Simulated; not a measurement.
**The vacancy V_B in BP (F-43m) at charge −3**

Wanted: the geometry of V_B at charge −3 in BP (F-43m), and the states that it brings. We take a cell of 54 host atoms with 1 B taken out.

Calculated with an electronic-structure code; plane-wave PAW DFT, r2SCAN; relaxation and single points of a defect supercell at fixed charge in a uniform background.

## 1. Starting point

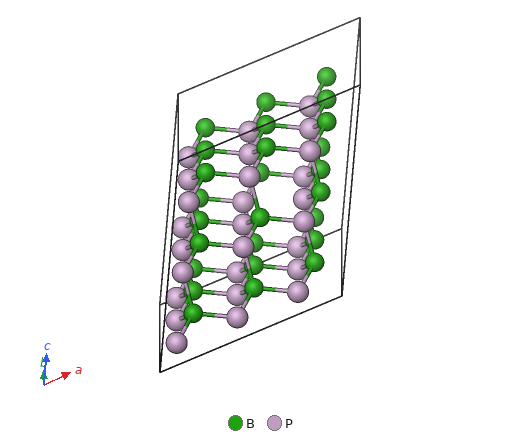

Start, viewed slightly off an axis; boron green, phosphorus pink.

The cell holds 53 atoms: 26 B and 27 P. Cell: a = 9.767 Å, b = 9.767 Å, c = 9.767 Å, α = 60.0°, β = 60.0°, γ = 60.0°. It derives from BP (space group F-43m). Nearest the centre at fractional (0.667, 0.333, 0.667): P40 at 1.99 Å, P22 at 1.99 Å, P24 at 1.99 Å, P28 at 1.99 Å, B9 at 3.26 Å, B25 at 3.26 Å, B29 at 3.26 Å, B5 at 3.26 Å. The cell carries charge −3.

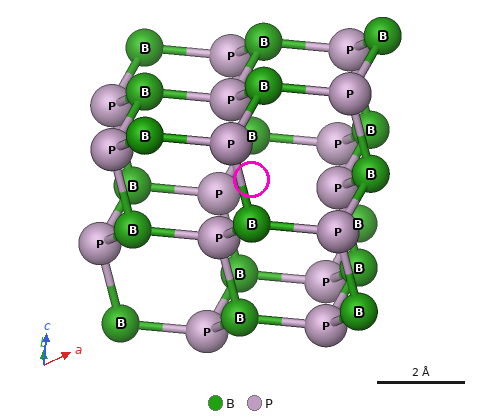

The atoms within 5 Å of the centre. A ring marks the centre wherever it is empty.

The host's dielectric constants go in as inputs: 9.31 for the electrons alone, 9.42 with the ions, computed on the host (DFPT, PBEsol, on the r2SCAN cell), and a cell off the functional's own equilibrium shifts the ionic part.

The relaxed host is scaled by +1.5 % along all axes; the dielectric constants are those of the unstrained host.

The cell's shortest repeat is 9.8 Å.

The total moment is held at 2 μB.

## 2. Relaxing the atoms, r2SCAN

Each atom starts 0.05 Å or so off its site in a random direction: a symmetric start keeps its symmetry, and would miss off-centre moves and Jahn–Teller distortions. Forces are taken on a 2×2×2 shifted mesh. The cell holds 3 electrons more than the neutral one, with a uniform background that keeps it neutral on the whole. The moment is locked at 2 μB to get this spin state; other moments, where tried, are runs of their own.

Contents of qm3_M2.relax/input.yaml:

```yaml
crystal:
  lattice:
    - [0.0, 6.90662457, 6.90662457]
    - [6.90662457, 0.0, 6.90662457]
    - [6.90662457, 6.90662457, 0.0]
  atoms:
    - { symbol: B, position: [0.0, 0.0, 0.0] }
    - { symbol: P, position: [0.25, 0.25, 0.25] }
    - { symbol: B, position: [0.0, 0.0, 0.33333333] }
    - { symbol: P, position: [0.25, 0.25, 0.58333333] }
    - { symbol: B, position: [0.0, 0.0, 0.66666667] }
    - { symbol: P, position: [0.25, 0.25, 0.91666667] }
    - { symbol: B, position: [0.0, 0.33333333, 0.0] }
    - { symbol: P, position: [0.25, 0.58333333, 0.25] }
    - { symbol: B, position: [0.0, 0.33333333, 0.33333333] }
    - { symbol: P, position: [0.25, 0.58333333, 0.58333333] }
    - { symbol: B, position: [0.0, 0.33333333, 0.66666667] }
    - { symbol: P, position: [0.25, 0.58333333, 0.91666667] }
    - { symbol: B, position: [0.0, 0.66666667, 0.0] }
    - { symbol: P, position: [0.25, 0.91666667, 0.25] }
    - { symbol: B, position: [0.0, 0.66666667, 0.33333333] }
    - { symbol: P, position: [0.25, 0.91666667, 0.58333333] }
    - { symbol: B, position: [0.0, 0.66666667, 0.66666667] }
    - { symbol: P, position: [0.25, 0.91666667, 0.91666667] }
    - { symbol: B, position: [0.33333333, 0.0, 0.0] }
    - { symbol: P, position: [0.58333333, 0.25, 0.25] }
    - { symbol: B, position: [0.33333333, 0.0, 0.33333333] }
    - { symbol: P, position: [0.58333333, 0.25, 0.58333333] }
    - { symbol: B, position: [0.33333333, 0.0, 0.66666667] }
    - { symbol: P, position: [0.58333333, 0.25, 0.91666667] }
    - { symbol: B, position: [0.33333333, 0.33333333, 0.0] }
    - { symbol: P, position: [0.58333333, 0.58333333, 0.25] }
    - { symbol: B, position: [0.33333333, 0.33333333, 0.33333333] }
    - { symbol: P, position: [0.58333333, 0.58333333, 0.58333333] }
    - { symbol: B, position: [0.33333333, 0.33333333, 0.66666667] }
    - { symbol: P, position: [0.58333333, 0.58333333, 0.91666667] }
    - { symbol: B, position: [0.33333333, 0.66666667, 0.0] }
    - { symbol: P, position: [0.58333333, 0.91666667, 0.25] }
    - { symbol: B, position: [0.33333333, 0.66666667, 0.33333333] }
    - { symbol: P, position: [0.58333333, 0.91666667, 0.58333333] }
    - { symbol: B, position: [0.33333333, 0.66666667, 0.66666667] }
    - { symbol: P, position: [0.58333333, 0.91666667, 0.91666667] }
    - { symbol: B, position: [0.66666667, 0.0, 0.0] }
    - { symbol: P, position: [0.91666667, 0.25, 0.25] }
    - { symbol: B, position: [0.66666667, 0.0, 0.33333333] }
    - { symbol: P, position: [0.91666667, 0.25, 0.58333333] }
    - { symbol: B, position: [0.66666667, 0.0, 0.66666667] }
    - { symbol: P, position: [0.91666667, 0.25, 0.91666667] }
    - { symbol: B, position: [0.66666667, 0.33333333, 0.0] }
    - { symbol: P, position: [0.91666667, 0.58333333, 0.25] }
    - { symbol: B, position: [0.66666667, 0.33333333, 0.33333333] }
    - { symbol: P, position: [0.91666667, 0.58333333, 0.58333333] }
    - { symbol: P, position: [0.91666667, 0.58333333, 0.91666667] }
    - { symbol: B, position: [0.66666667, 0.66666667, 0.0] }
    - { symbol: P, position: [0.91666667, 0.91666667, 0.25] }
    - { symbol: B, position: [0.66666667, 0.66666667, 0.33333333] }
    - { symbol: P, position: [0.91666667, 0.91666667, 0.58333333] }
    - { symbol: B, position: [0.66666667, 0.66666667, 0.66666667] }
    - { symbol: P, position: [0.91666667, 0.91666667, 0.91666667] }
  host:
    repeats: [3, 3, 3]
    atoms:
      - { symbol: B, position: [0.0, 0.0, 0.0] }
      - { symbol: P, position: [0.75, 0.75, 0.75] }
total_charge: -3
basis:
  ecutwfc: 500
  xc_grid: 2
hamiltonian:
  xc: r2scan
  pseudopotentials: { kind: paw, paw: { folder: soft_1 } }
kpoints:
  mp_grid: { grid: [2, 2, 2], shift: [0.5, 0.5, 0.5] }
magnetization:
  spin_polarized: true
  initial_magnetization: 2
  spin_locking: { lock_magnetization: hard }
scf:
  occupations: { method: fixed }
  max_iter: 100
output:
  forces: true
  charged_corrections:
    epsilon: 9.31
    static_epsilon: 9.42
    defect_position: [0.666667, 0.333333, 0.666667]
relax:
  f_tol: 0.02
  max_steps: 80
  random_displacement: { amplitude: 0.05, seed: 6618 }
checkpoint:
  write: "../qm3_M2.relax.run"
  compress: false
  write_wavefunctions: true
  write_every: 100000
```

Run with:

```sh
$ dft run input.yaml --threads 4 --pin off --max-ram 7536MiB --backend cpu --events-out ev --progress --plain --runs-dir out
```

Numbers of over 12 decimals in the logs are rounded to 6 here.

Log:

```text
[... repeated set-up lines and file paths are left out, and long positions are rounded to six places ...]
Warning: This run holds its total moment fixed (magnetization.spin_locking.lock_magnetization: hard) and mixes its density by anderson or broyden (scf.mixing.algorithm, typed or taken by auto). [...]
Engine: dft, aarch64-unknown-linux-gnu
Pseudopotentials: kind: paw
Pseudopotential: B, paw, valence charge 3, recommended cutoff 500 eV (meta_gga), soft_1/B.paw
Pseudopotential: P, paw, valence charge 5, recommended cutoff 500 eV (meta_gga), soft_1/P.paw
Functional definition: r2SCAN
  parameter k0 = 0.174
  parameter k1 = 0.065
  parameter a1 = 4.9479
  exchange = r2scan_x(k0 = k0, k1 = k1, a1 = a1)
  correlation = r2scan_c
Crystal: 53 atoms, lattice volume = 658.912 Å³
Basis set: ecut = 500 eV, 16625 PW (Γ), exchange–correlation on 144×144×144 points (8 copies of the dense FFT grid, shifted against one another)
Bands: 162, of which v1, the nominal top of the filled ones, is band 108 counted from 1 (107 counted from 0)
Symmetry: 1 space group operations
k-points: 4 of 8 (time reversal used)
Non-local potential: B, projectors of the file, l = 0: 2, l = 1: 2, l = 2: 1
Non-local potential: P, projectors of the file, l = 0: 2, l = 1: 2, l = 2: 1
PAW form: soft (Blöchl's): semilocal exchange-correlation on the pseudo side does not see the compensation charge
PAW frozen core: B, regenerated for the run's functional (the file was generated under x = pbe(κ = 0.804, μ = 0.219515), c = pbe(β = 0.066725))
PAW frozen core: P, regenerated for the run's functional (the file was generated under x = pbe(κ = 0.804, μ = 0.219515), c = pbe(β = 0.066725))
PAW one-centre angular grid: B, 302 points (default); XC on 223 of its mesh's 2233 points in the sphere
PAW one-centre angular grid: P, 302 points (default); XC on 160 Gauss nodes
Initial density: superposition of atomic densities (chi_scale 0.1, normalization cell)
Starting moments: Σ|m| = 2 μB on 53 of 53 sites
Initial wavefunctions: pseudopotential atomic-orbital guess
Functional: x = r2scan, c = r2scan; τ floored in thin density (d = 2e-4 eV/Å³)
SCF iter   1: F=—  HF=-24567.003716 eV  |F-HF|=—  |Δ(HF+E_count)|=         —  Δρ=3.82e-2 (↑3.78e-2 ↓3.82e-2)  dr2=4.15e1  dr2_τ=1.24e0  dr2_m=3.79e-2  M=2.000 μB ∫|m|=2.000 μB  β_m=1.20  ethr=3.10e-3  ⟨swp⟩=5.8  Hψ=4742  notcnv=0  defer=390
preconditioner: auto → Resta (q_TF=auto, 2.265 Å⁻¹)  ε∞=4.5  [insulator: Δε(μ)=0.033 eV  Ē_g=11.319 eV  n_scr=136 (ndim 8)  ℏωp=21.3 eV  f_vac=0.000  ε∞_Penn≈4.5]
spin=Collinear: Resta preconditioning applied to the charge; magnetization (m = ρ↑ − ρ↓) channel mixes plain (no charge-response kernel on spin).
SCF iter   2: F=—  HF=-24562.088718 eV  |F-HF|=—  |Δ(HF+E_count)|=    4.91e0  Δρ=2.63e-2 (↑2.62e-2 ↓2.63e-2)  dr2=1.84e1  dr2_τ=3.83e-2  dr2_m=8.08e-4  M=2.000 μB ∫|m|=2.008 μB  β_m=1.20  ethr=3.10e-3  ⟨swp⟩=2.0  Hψ=2020  notcnv=0  defer=396  κ⁻¹=1.0e0(r=1)
SCF iter   3: F=—  HF=-24559.561438 eV  |F-HF|=—  |Δ(HF+E_count)|=    2.53e0  Δρ=9.73e-3 (↑9.65e-3 ↓9.73e-3)  dr2=2.19e0  dr2_τ=8.74e-3  dr2_m=8.51e-4  M=2.000 μB ∫|m|=2.046 μB  β_m=1.20  ethr=3.10e-3  ⟨swp⟩=2.4  Hψ=1842  notcnv=0  defer=407  κ⁻¹=6.5e-2(r=2)
SCF iter   4: F=—  HF=-24559.507193 eV  |F-HF|=—  |Δ(HF+E_count)|=   5.42e-2  Δρ=4.85e-3 (↑4.85e-3 ↓4.82e-3)  dr2=6.29e-1  dr2_τ=1.87e-3  dr2_m=1.36e-4  M=2.000 μB ∫|m|=2.038 μB  β_m=1.20  ethr=1.01e-3  ⟨swp⟩=2.5  Hψ=1463  notcnv=0  defer=413  κ⁻¹=7.4e-3(r=3)
SCF iter   5: F=—  HF=-24559.483699 eV  |F-HF|=—  |Δ(HF+E_count)|=   2.35e-2  Δρ=9.44e-4 (↑9.44e-4 ↓9.06e-4)  dr2=1.40e-2  dr2_τ=4.19e-4  dr2_m=4.48e-4  M=2.000 μB ∫|m|=2.025 μB  β_m=1.20  ethr=2.91e-4  ⟨swp⟩=3.0  Hψ=2017  notcnv=0  defer=415  κ⁻¹=2.0e-4(r=4)
SCF iter   6: F=—  HF=-24559.488050 eV  |F-HF|=—  |Δ(HF+E_count)|=   4.35e-3  Δρ=6.87e-4 (↑6.40e-4 ↓6.87e-4)  dr2=8.25e-3  dr2_τ=1.29e-4  dr2_m=7.43e-5  M=2.000 μB ∫|m|=2.032 μB  β_m=1.20  ethr=6.49e-6  ⟨swp⟩=3.2  Hψ=1727  notcnv=0  defer=416  κ⁻¹=8.4e-5(r=5)
SCF iter   7: F=—  HF=-24559.490072 eV  |F-HF|=—  |Δ(HF+E_count)|=   2.02e-3  Δρ=3.88e-4 (↑3.88e-4 ↓3.78e-4)  dr2=2.63e-3  dr2_τ=5.21e-5  dr2_m=6.96e-6  M=2.000 μB ∫|m|=2.032 μB  β_m=1.20  ethr=3.82e-6  ⟨swp⟩=2.2  Hψ=1898  notcnv=0  defer=416  κ⁻¹=5.4e-5(r=6)
SCF iter   8: F=—  HF=-24559.491195 eV  |F-HF|=—  |Δ(HF+E_count)|=   1.12e-3  Δρ=2.03e-4 (↑1.32e-4 ↓2.03e-4)  dr2=7.44e-4  dr2_τ=6.17e-6  dr2_m=6.19e-5  M=2.000 μB ∫|m|=2.032 μB  β_m=1.20  ethr=1.22e-6  ⟨swp⟩=2.5  Hψ=1635  notcnv=0  defer=416  κ⁻¹=7.6e-6(r=7)
SCF iter   9: F=—  HF=-24559.491349 eV  |F-HF|=—  |Δ(HF+E_count)|=   1.54e-4  Δρ=1.56e-4 (↑1.00e-4 ↓1.56e-4)  dr2=5.04e-4  dr2_τ=3.01e-6  dr2_m=2.41e-5  M=2.000 μB ∫|m|=2.033 μB  β_m=1.20  ethr=3.45e-7  ⟨swp⟩=2.6  Hψ=1613  notcnv=0  defer=416  κ⁻¹=1.5e-6(r=8)
SCF iter  10: F=—  HF=-24559.491415 eV  |F-HF|=—  |Δ(HF+E_count)|=   6.62e-5  Δρ=4.72e-5 (↑4.62e-5 ↓4.72e-5)  dr2=3.98e-5  dr2_τ=5.01e-7  dr2_m=2.86e-6  M=2.000 μB ∫|m|=2.033 μB  β_m=1.20  ethr=2.33e-7  ⟨swp⟩=2.9  Hψ=1746  notcnv=0  defer=416  κ⁻¹=9.2e-7(r=8)
SCF iter  11: F=—  HF=-24559.491438 eV  |F-HF|=—  |Δ(HF+E_count)|=   2.28e-5  Δρ=3.31e-5 (↑1.57e-5 ↓3.31e-5)  dr2=2.26e-5  dr2_τ=1.82e-7  dr2_m=1.83e-6  M=2.000 μB ∫|m|=2.032 μB  β_m=1.20  ethr=4.63e-9  ⟨swp⟩=5.4  Hψ=3992  notcnv=0  κ⁻¹=5.0e-6(r=8)
SCF iter  12: F=—  HF=-24559.491440 eV  |F-HF|=—  |Δ(HF+E_count)|=   2.36e-6  Δρ=9.59e-6 (↑7.54e-6 ↓9.59e-6)  dr2=2.01e-6  dr2_τ=4.26e-8  dr2_m=1.04e-7  M=2.000 μB ∫|m|=2.032 μB  β_m=1.20  ethr=4.63e-9  ⟨swp⟩=3.0  Hψ=4009  notcnv=0  κ⁻¹=3.0e-6(r=8)
SCF iter  13: F=-24559.491440 eV  HF=-24559.491440 eV  |F-HF|=3.40e-7  |Δ(HF+E_count)|=   2.54e-7  Δρ=4.59e-6 (↑4.59e-6 ↓4.23e-6)  dr2=4.50e-7  dr2_τ=1.89e-8  dr2_m=8.37e-9  M=2.000 μB ∫|m|=2.032 μB  ethr=9.32e-10  ⟨swp⟩=4.5  Hψ=3127  notcnv=0
SCF 1 converged in 13 iterations: F = -24559.491440 eV  dr2 = 4.50e-7
  greatest PAW one-centre occupation: 0.786 electrons in one spin orbital (limit 2), on the P atom at site 23 (counted from 0), in its partial waves of l = 0
relax step   1: F+E_penalty+E_count = -24559.49143977 eV  Δ(F+E_penalty+E_count) = +0.000e0 eV  max|allowed force component| = 1.348e0 eV/Å  Δτ_max = 0.0000 Å  (13 SCF iters, dr2 threshold 1.00e-5 eV, accepted)
[... the SCF cycles and remarks between the steps are left out from here to the last step ...]
relax step   2: F+E_penalty+E_count = -24560.48573498 eV  Δ(F+E_penalty+E_count) = -9.943e-1 eV  max|allowed force component| = 8.278e-1 eV/Å  Δτ_max = 0.0813 Å  (10 SCF iters, dr2 threshold 1.00e-4 eV, accepted)
[...]
SCF iter   4: F=—  HF=-24560.767516 eV  |F-HF|=—  |Δ(HF+E_count)|=   4.53e-6  Δρ=2.77e-5 (↑9.57e-6 ↓2.77e-5)  dr2=1.52e-5  dr2_τ=1.03e-7  dr2_m=1.46e-6  M=2.000 μB ∫|m|=2.026 μB  β_m=1.20  ethr=1.90e-8  ⟨swp⟩=2.9  Hψ=1768  notcnv=0  defer=415  κ⁻¹=1.5e-3(r=3)
SCF iter   5: F=—  HF=-24560.767517 eV  |F-HF|=—  |Δ(HF+E_count)|=   1.26e-6  Δρ=1.63e-5 (↑7.75e-6 ↓1.63e-5)  dr2=6.12e-6  dr2_τ=2.80e-8  dr2_m=4.10e-7  M=2.000 μB ∫|m|=2.026 μB  β_m=1.20  ethr=7.03e-9  ⟨swp⟩=2.5  Hψ=1621  notcnv=0  defer=415  κ⁻¹=1.1e-3(r=4)
SCF iter   6: F=—  HF=-24560.767518 eV  |F-HF|=—  |Δ(HF+E_count)|=   1.64e-7  Δρ=3.64e-6 (↑3.17e-6 ↓3.64e-6)  dr2=3.15e-7  dr2_τ=9.63e-10  dr2_m=1.26e-8  M=2.000 μB ∫|m|=2.026 μB  β_m=1.20  ethr=2.83e-9  ⟨swp⟩=2.8  Hψ=1734  notcnv=0  defer=415  κ⁻¹=2.0e-4(r=5)
SCF iter   7: F=—  HF=-24560.767518 eV  |F-HF|=—  |Δ(HF+E_count)|=   8.39e-8  Δρ=3.37e-6 (↑1.62e-6 ↓3.37e-6)  dr2=2.37e-7  dr2_τ=9.93e-10  dr2_m=1.43e-8  M=2.000 μB ∫|m|=2.026 μB  β_m=1.20  ethr=1.46e-10  ⟨swp⟩=3.1  Hψ=1916  notcnv=0  defer=415  κ⁻¹=1.4e-4(r=6)
SCF iter   8: F=—  HF=-24560.767518 eV  |F-HF|=—  |Δ(HF+E_count)|=   2.85e-8  Δρ=1.07e-6 (↑8.11e-7 ↓1.07e-6)  dr2=2.57e-8  dr2_τ=1.19e-10  dr2_m=9.59e-10  M=2.000 μB ∫|m|=2.026 μB  β_m=1.20  ethr=4.63e-11  ⟨swp⟩=3.0  Hψ=3981  notcnv=0  κ⁻¹=9.4e-5(r=7)
SCF iter   9: F=-24560.767518 eV  HF=-24560.767518 eV  |F-HF|=1.59e-9  |Δ(HF+E_count)|=   1.32e-8  Δρ=4.33e-7 (↑3.93e-7 ↓4.33e-7)  dr2=4.03e-9  dr2_τ=2.11e-11  dr2_m=1.17e-10  M=2.000 μB ∫|m|=2.026 μB  ethr=1.19e-11  ⟨swp⟩=4.5  Hψ=3196  notcnv=0
SCF 7 converged in 9 iterations: F = -24560.767518 eV  dr2 = 4.03e-9
relax step   7: F+E_penalty+E_count = -24560.76751776 eV  Δ(F+E_penalty+E_count) = -1.879e-5 eV  max|allowed force component| = 2.371e-3 eV/Å  Δτ_max = 0.0014 Å  (9 SCF iters, accepted)
NSCF: frozen V_eff on 4 k-points
the band table was solved once a step of the walk had ended and its energy, with any forces and stress, was formed, with the checks that follow a solve (7974 applications of the Hamiltonian). They found nothing against the state; [...]
iter 1 solved again at ethr=1.89e-12 eV; its pass at ethr=3.10e-3 eV (dr2=4.08e-9 eV) is discarded
SCF iter   1: F=—  HF=-24560.767518 eV  |F-HF|=—  |Δ(HF+E_count)|=         —  Δρ=4.32e-7 (↑3.94e-7 ↓4.32e-7)  dr2=4.04e-9  dr2_τ=2.10e-11  dr2_m=1.16e-10  M=2.000 μB ∫|m|=2.026 μB  β_m=1.20  ethr=1.89e-12  ⟨swp⟩=2.0  Hψ=4463  notcnv=0
SCF iter   2: F=-24560.767518 eV  HF=-24560.767518 eV  |F-HF|=1.08e-9  |Δ(HF+E_count)|=   1.26e-9  Δρ=3.16e-7 (↑2.98e-7 ↓3.16e-7)  dr2=2.47e-9  dr2_τ=8.03e-12  dr2_m=1.38e-11  M=2.000 μB ∫|m|=2.026 μB  ethr=1.87e-12  ⟨swp⟩=2.9  Hψ=2207  notcnv=0
SCF 8 converged in 2 iterations: F = -24560.767518 eV  dr2 = 2.47e-9
NSCF: frozen V_eff on 4 k-points
the band table was solved once a step of the walk had ended and its energy, with any forces and stress, was formed, with the checks that follow a solve (4911 applications of the Hamiltonian). They found nothing against the state; [...]
SCF converged after 2 iterations
Stability not checked: this state was not tested for a lower state beside it, because the mixer in use, unlike msr1, does not test its closes by its own steps (another_mixer; see scf.mixing.algorithm and scf.lower_state_search)
Magnetization: 2.0000 μB (109.0000 up, 107.0000 down)
Absolute magnetization: 2.0277 μB (∫|ρ↑−ρ↓|, with the PAW one-centre terms)
Spin contamination: 0.0051 ħ² per cell (⟨S²⟩ above its minimum at these occupations)
Per-site moments (μB) at R_I (Å): [(0.00892405, 0.822824), (0.022827, 0.824306), (0.00698447, 0.822103), [... 50 left out ...]
Free energy (F): -24560.767518 eV
Harris-Foulkes:  -24560.767518 eV  (|F-HF|=1.08e-9)
Internal energy: -24560.767518 eV  (E = F + TS)
E sigma→0 (E₀):  -24560.767518 eV
Fermi energy:    9.885232 (↑ 10.245560, ↓ 9.524904) eV
--- Per-component energies (eV) ---
  E_band       = 408.297831
  E_kinetic    = 3194.180636
  E_local      = -1767.264368  (includes V_loc(G=0)·N_el)
  E_nonlocal   = 1047.904736
  E_hartree    = 493.513681
  E_xc         = -2716.514995
  E_vxc        = -2913.160539  (∫ρ·V_xc dr)
  E_paw        = -17351.770306  (= ΣΔE_a)
  E_vpaw       = -273.189428  (= ΣTr[D̂ρ^β])
  E_aug_tail   = 0.000002  (compensation charges beyond the density's cutoff)
  E_vtau       = 132.799441  (kinetic-family band-sum trace: ∫τ·v_τ [+ j·A + Jᵃ·Aᵃ] dr)
  E_ewald      = -7457.884665
  E_core_change = -2.932238  (= ΣΔE_core)
  E_smearing   = -0.000000  (= −TS)
  E_closure    = 0.000000  (closes the sum)
  E_deformation_potential = -45.991906  (in the stress; not in F)
  Σ components = -24560.767518   (vs F -24560.767518, Δ=0.00e0)
--- Forces (eV/Å), atoms counted from 1 ---
  atom   1  B      0.00070785    -0.00015907    -0.00059448
  atom   2  P      0.00135560    -0.00084444    -0.00060535
  [... 2 atoms left out ...]
  atom   5  B     -0.00113008     0.00148180     0.00130831
  [... 5 atoms left out ...]
  atom  11  B     -0.00094897    -0.00029916     0.00128259
  [... 10 atoms left out ...]
  atom  22  P     -0.00065508    -0.00029558    -0.00132726
  [... 1 atom left out ...]
  atom  24  P      0.00250062     0.00004500    -0.00168342
  atom  25  B     -0.00096459    -0.00017264     0.00175657
  [... 2 atoms left out ...]
  atom  28  P      0.00027713     0.00149629    -0.00169823
  [... 8 atoms left out ...]
  atom  37  B     -0.00164627    -0.00157118     0.00117352
  [... 2 atoms left out ...]
  atom  40  P      0.00048365    -0.00111036    -0.00081142
  [... 2 atoms left out ...]
  atom  43  B     -0.00063058    -0.00079549     0.00109715
  [... 8 atoms left out ...]
  atom  52  B      0.00039041    -0.00043913     0.00034243
  [... 1 atom left out ...]
  max |Σ_I F_I| component: 6.96e-3 eV/Å
--- Charged-cell corrections in eV (Makov–Payne, q = -3.000 e, ε = 9.420) ---
  F (periodic)     = -24560.767518  (uncorrected; the corrections below are reported, never added to it)
  E_corr1          = +2.283199  (monopole, q²α_M/2εL)
  F Makov-Payne    = -24558.484318  (F + E_corr1; no measured alignment; for a localised charge, not one spread in a band: unchecked)
  no potential alignment in this run, which stands beside a crystal: run the host's input off dft write-host-input, and read the two finished runs by dft place-levels (neither reads a slab, a wire or a sheet, whose cell leaves a vacuum)
--- Band table (eV; the first three rows and the last of 8) ---
  k-point 0 ↑: bands = ["-7.3538", "-6.3670", "-5.7686", "-5.7640", [... 154 left out ...] "14.6028", "14.8287", "14.8382", "14.8808"]
  k-point 1 ↑: bands = ["-7.0392", "-6.6765", "-6.3729", "-6.0595", [... 154 left out ...] "14.6565", "14.7859", "14.8123", "14.8592"]
  [... further k-points left out ...]
--- Relaxed structure (7 steps of the walk, 6 accepted, 0 SCFs on fresh bases) ---
  F+E_penalty+E_count = -24560.76751776 eV   max|allowed force component| = 2.371e-3 eV/Å
  atoms:
    - { symbol: B, position: [0.000585, -0.001070, 1.3475327350850625e-5] }
    - { symbol: P, position: [0.249754, 0.249313, 0.249204] }
    [... 2 atoms left out ...]
    - { symbol: B, position: [0.000386, 0.001253, 0.665761] }
    [... 5 atoms left out ...]
    - { symbol: B, position: [0.002068, 0.330271, 0.665388] }
    [... 10 atoms left out ...]
    - { symbol: P, position: [0.584484, 0.251156, 0.583953] }
    [... 1 atom left out ...]
    - { symbol: P, position: [0.587562, 0.248857, 0.914341] }
    - { symbol: B, position: [0.337636, 0.331082, -0.001619] }
    [... 2 atoms left out ...]
    - { symbol: P, position: [0.584442, 0.580444, 0.583735] }
    [... 8 atoms left out ...]
    - { symbol: B, position: [0.666256, 0.001182, -1.0669048479516885e-5] }
    [... 2 atoms left out ...]
    - { symbol: P, position: [0.914962, 0.248939, 0.586955] }
    [... 2 atoms left out ...]
    - { symbol: B, position: [0.665878, 0.330222, 0.001559] }
    [... 8 atoms left out ...]
    - { symbol: B, position: [0.664957, 0.667113, 0.664378] }
    [... 1 atom left out ...]
```

It took 9.1 min on 4 threads of Arm Neoverse V1, shared host; peak memory 3.6 GiB.

(Continued in part 2 of 2.)

[Logs are printed without paths, hosts, clocks, repeated set-up lines and the standing remarks that a program may print on its own settings, such as how far it seeks lower states.]

[Hosts, paths, dates, database ids (printed as entryN), source tags and the programs' standing remarks are cut or masked in the printed files.]

[A defect's name tells the site on which it was built; relaxed atoms can leave that site.]

[For some hosts the program warned that the k-mesh of the response run may be too coarse for force constants and the static dielectric constant; such warnings are not shown here.]
